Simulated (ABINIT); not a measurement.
Positron calculation of Ba (part 1 of 2)

System: Ba (1 atom in the cell).
Method: Kohn-Sham DFT of a periodic cell, PBE, JTH PAW PBE v2.0, no spin polarisation (ABINIT 10.8.3).

The structure derives from an entry of the Crystallography Open Database.

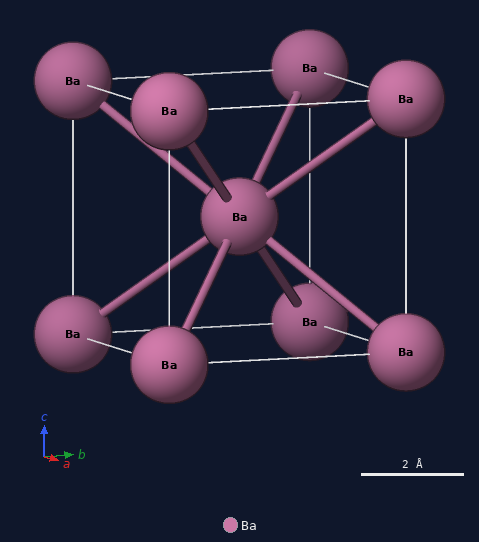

Fig. 1: The structure as given in the input (ball-and-stick view of the cell 2 times as large as that of the calculation, set on its symmetry axes, seen slightly off an axis). Near neighbours in the crystal (not all of them lie inside the picture): Ba has 8 Ba at 4.37 Å.

## The input
```
# Datasets
ndtset 2

# Pseudopotentials
pp_dirpath "./"
pseudos "Ba.GGA_PBE-JTH.xml"

# Structure
acell 4.37204154 4.37204154 4.37204154 Angstrom
rprim
    -0.5773502692     0.5773502692     0.5773502692
     0.5773502692    -0.5773502692     0.5773502692
     0.5773502692     0.5773502692    -0.5773502692
ntypat 1
znucl 56
natom 1
typat 1
chkprim 0
chksymtnons 0
tolsym 1.0e-6
xred
            0.0            0.0            0.0

# Plane-wave basis
ecut 15.0
pawecutdg 30.0
ecutsm 0.5

# Exchange and correlation
ixc 11

# SCF cycle
nstep 80

# Output
iomode 3
prteig 0
prtebands 0
prtwf 0

# Dataset 1: electrons
kptopt1 1
ngkpt1 6 6 6
nshiftk1 1
shiftk1 0.0 0.0 0.0
nband1 9
occopt1 4
tsmear1 0.136 eV
tolvrs1 1.0e-10
prtden1 1

# Dataset 2: positron in the electrons' density
positron2 1
ixcpositron2 11
getden2 1
kptopt2 0
nkpt2 1
kpt2 0.0 0.0 0.0
nband2 1
occopt2 2
occ2 1.0
posocc2 1.0
toldfe2 1.0e-9
optforces2 0
optstress2 0
prtden2 0
```

Launched with:
```bash
abinit run.abi > log 2>&1
```

## Output
```
.Version 10.8.3 of ABINIT
 DATASET    1 : space group Im -3 m (#229); Bravais cI (body-center cubic)
================================================================================
 Values of the parameters that define the memory need for DATASET  1.
     intxc =       0    ionmov =       0      iscf =      17    lmnmax =      18
     lnmax =       6     mgfft =      30  mpssoang =       3    mqgrid =    3001
     natom =       1  nloc_mem =       2    nspden =       1   nspinor =       1
    nsppol =       1      nsym =      48    n1xccc =       1    ntypat =       1
    occopt =       4   xclevel =       2
       mpw =        1216          nfft =       27000          nkpt =          16
 PAW method is used; the additional fine FFT grid is defined by:
   mgfftf=        45    nfftf =     91125
================================================================================
================================================================================

 DATASET    2 : space group Im -3 m (#229); Bravais cI (body-center cubic)
================================================================================
 Values of the parameters that define the memory need for DATASET  2.
     intxc =       0    ionmov =       0      iscf =      17    lmnmax =      18
     lnmax =       6     mgfft =      30  mpssoang =       3    mqgrid =    3001
     natom =       1  nloc_mem =       2    nspden =       1   nspinor =       1
    nsppol =       1      nsym =      48    n1xccc =       1    ntypat =       1
    occopt =       2   xclevel =       2
       mpw =         603          nfft =       27000          nkpt =           1
 PAW method is used; the additional fine FFT grid is defined by:
   mgfftf=        45    nfftf =     91125
================================================================================
================================================================================

--------------------------------------------------------------------------------
------------- Echo of variables that govern the present computation ------------
--------------------------------------------------------------------------------
 -outvars: echo values of preprocessed input variables --------
            acell      8.2619611217E+00  8.2619611217E+00  8.2619611217E+00 Bohr
              amu      1.37327000E+02
          chkprim           0
      chksymtnons           0
             ecut      1.50000000E+01 Hartree
           ecutsm      5.00000000E-01 Hartree
           getden1          0
           getden2          1
              ixc          11
      ixcpositron1          1
      ixcpositron2         11
           jdtset        1    2
           kptopt1          1
           kptopt2          0
         kptrlatt        6    0    0      0    6    0      0    0    6
          kptrlen1     4.95717667E+01
          kptrlen2     3.00000000E+01
            natom           1
            nband1          9
            nband2          1
           ndtset           2
            ngfft          30      30      30
          ngfftdg          45      45      45
             nkpt1         16
             nkpt2          1
            nstep          80
             nsym          48
           ntypat           1
           occopt1          4
           occopt2          2
        optforces1          2
        optforces2          0
        optstress1          1
        optstress2          0
        pawecutdg      3.00000000E+01 Hartree
         positron1          0
         positron2          1
           prtden1          1
           prtden2          0
        prtebands           0
           prteig           0
            prtwf           0
            rprim     -5.7735026920E-01  5.7735026920E-01  5.7735026920E-01
                       5.7735026920E-01 -5.7735026920E-01  5.7735026920E-01
                       5.7735026920E-01  5.7735026920E-01 -5.7735026920E-01
           shiftk1     0.00000000E+00  0.00000000E+00  0.00000000E+00
           shiftk2     5.00000000E-01  5.00000000E-01  5.00000000E-01
          spgroup         229
           toldfe1     0.00000000E+00 Hartree
           toldfe2     1.00000000E-09 Hartree
           tolsym      1.00000000E-06
           tolvrs1     1.00000000E-10
           tolvrs2     0.00000000E+00
           tsmear1     4.99790782E-03 Hartree
           tsmear2     1.00000000E-02 Hartree
            typat      1
           useylm           1
            znucl       56.00000

================================================================================

 chkinp: Checking input parameters for consistency, jdtset=   1.

 chkinp: Checking input parameters for consistency, jdtset=   2.

================================================================================
== DATASET  1 ==================================================================

--- !DatasetInfo
iteration_state: {dtset: 1, }
dimensions: {natom: 1, nkpt: 16, mband: 9, nsppol: 1, nspinor: 1, nspden: 1, mpw: 1216, }
cutoff_energies: {ecut:  15.0, pawecutdg:  30.0, }
electrons: {nelect:   1.00000000E+01, charge:   0.00000000E+00, occopt:   4.00000000E+00, tsmear:   4.99790782E-03, }
meta: {optdriver: 0, ionmov: 0, optcell: 0, iscf: 17, paral_kgb: 0, }
...

 Exchange-correlation functional for the present dataset will be:
  GGA: Perdew-Burke-Ernzerhof functional - ixc=11
  J.P.Perdew, K.Burke, M.Ernzerhof, PRL 77, 3865 (1996)

 Real(R)+Recip(G) space primitive vectors, cartesian coordinates (Bohr,Bohr^-1):
 R(1)= -4.7700455  4.7700455  4.7700455  G(1)=  0.0000000  0.1048208  0.1048208
 R(2)=  4.7700455 -4.7700455  4.7700455  G(2)=  0.1048208  0.0000000  0.1048208
 R(3)=  4.7700455  4.7700455 -4.7700455  G(3)=  0.1048208  0.1048208  0.0000000
 Unit cell volume ucvol=  4.3413775E+02 bohr^3
 Angles (23,13,12)=  1.09471221E+02  1.09471221E+02  1.09471221E+02 degrees

 Coarse grid specifications (used for wave-functions):

 getcut: wavevector=  0.0000  0.0000  0.0000  ngfft=  30  30  30
         ecut(hartree)=     15.000   => boxcut(ratio)=   2.08270

 Fine grid specifications (used for densities):

 getcut: wavevector=  0.0000  0.0000  0.0000  ngfft=  45  45  45
         ecut(hartree)=     30.000   => boxcut(ratio)=   2.16107

--- Pseudopotential description ------------------------------------------------
- pspini: atom type   1  psp file is ./Ba.GGA_PBE-JTH.xml
 Pseudopotential format is: paw10
 basis_size (lnmax)=  6 (lmn_size= 18), orbitals=   0   0   1   1   2   2
 Spheres core radius: rc_sph= 2.31518568
 Shapefunction is SIN type: shapef(r)=[sin(pi*r/rshp)/(pi*r/rshp)]**2
 Radius for shape functions =  1.90897922
 Compensation charge density is not taken into account in XC energy/potential

   6.16863851E+02                                ecore*ucvol(ha*bohr**3)
--------------------------------------------------------------------------------

================================================================================

--- !BeginCycle
iteration_state: {dtset: 1, }
solver: {iscf: 17, nstep: 80, nline: 4, wfoptalg: 10, }
tolerances: {tolvrs: 1.00E-10, }
...

     iter   Etot(hartree)      deltaE(h)  residm     nres2
 ETOT  1  -25.811509881997    -2.581E+01 3.645E-02 1.930E-01
 ETOT  2  -25.828888219011    -1.738E-02 7.828E-03 1.660E-02
 ETOT  3  -25.828799040952     8.918E-05 3.441E-04 2.812E-03
 ETOT  4  -25.828812477438    -1.344E-05 5.435E-04 5.115E-04
 ETOT  5  -25.828818964161    -6.487E-06 5.375E-05 1.230E-05
 ETOT  6  -25.828819017157    -5.300E-08 6.785E-05 5.156E-07
 ETOT  7  -25.828819019113    -1.957E-09 7.816E-06 8.677E-08
 ETOT  8  -25.828819019529    -4.157E-10 7.407E-06 2.196E-09
 ETOT  9  -25.828819019577    -4.808E-11 2.972E-06 3.872E-10
 ETOT 10  -25.828819019590    -1.252E-11 5.051E-06 2.216E-11

 At SCF step   10       nres2   =  2.22E-11 < tolvrs=  1.00E-10 =>converged.

 Cartesian components of stress tensor (hartree/bohr^3)
  sigma(1 1)= -9.25171812E-07  sigma(3 2)=  0.00000000E+00
  sigma(2 2)= -9.25171812E-07  sigma(3 1)=  0.00000000E+00
  sigma(3 3)= -9.25171812E-07  sigma(2 1)=  0.00000000E+00

--- !ResultsGS
iteration_state: {dtset: 1, }
comment   : Summary of ground state results
lattice_vectors:
- [ -4.7700455,   4.7700455,   4.7700455, ]
- [  4.7700455,  -4.7700455,   4.7700455, ]
- [  4.7700455,   4.7700455,  -4.7700455, ]
lattice_lengths: [   8.26196,    8.26196,    8.26196, ]
lattice_angles: [109.471, 109.471, 109.471, ] # degrees, (23, 13, 12)
lattice_volume:   4.3413775E+02
convergence: {deltae: -1.252E-11, res2:  2.216E-11, residm:  5.051E-06, diffor: null, }
etotal    :  -2.58288190E+01
entropy   :   0.00000000E+00
fermie    :   7.00810998E-02
cartesian_stress_tensor: # hartree/bohr^3
- [ -9.25171812E-07,   0.00000000E+00,   0.00000000E+00, ]
- [  0.00000000E+00,  -9.25171812E-07,   0.00000000E+00, ]
- [  0.00000000E+00,   0.00000000E+00,  -9.25171812E-07, ]
pressure_GPa:   2.7219E-02
xred      :
- [  0.0000E+00,   0.0000E+00,   0.0000E+00, Ba]
cartesian_forces: # hartree/bohr
- [ -0.00000000E+00,  -0.00000000E+00,  -0.00000000E+00, ]
force_length_stats: {min:   0.00000000E+00, max:   0.00000000E+00, mean:   0.00000000E+00, }
...

 Integrated electronic density in atomic spheres:
 ------------------------------------------------
 Atom  Sphere_radius  Integrated_density
    1        2.31519          6.48552791

================================================================================

 ----iterations are completed or convergence reached----
```
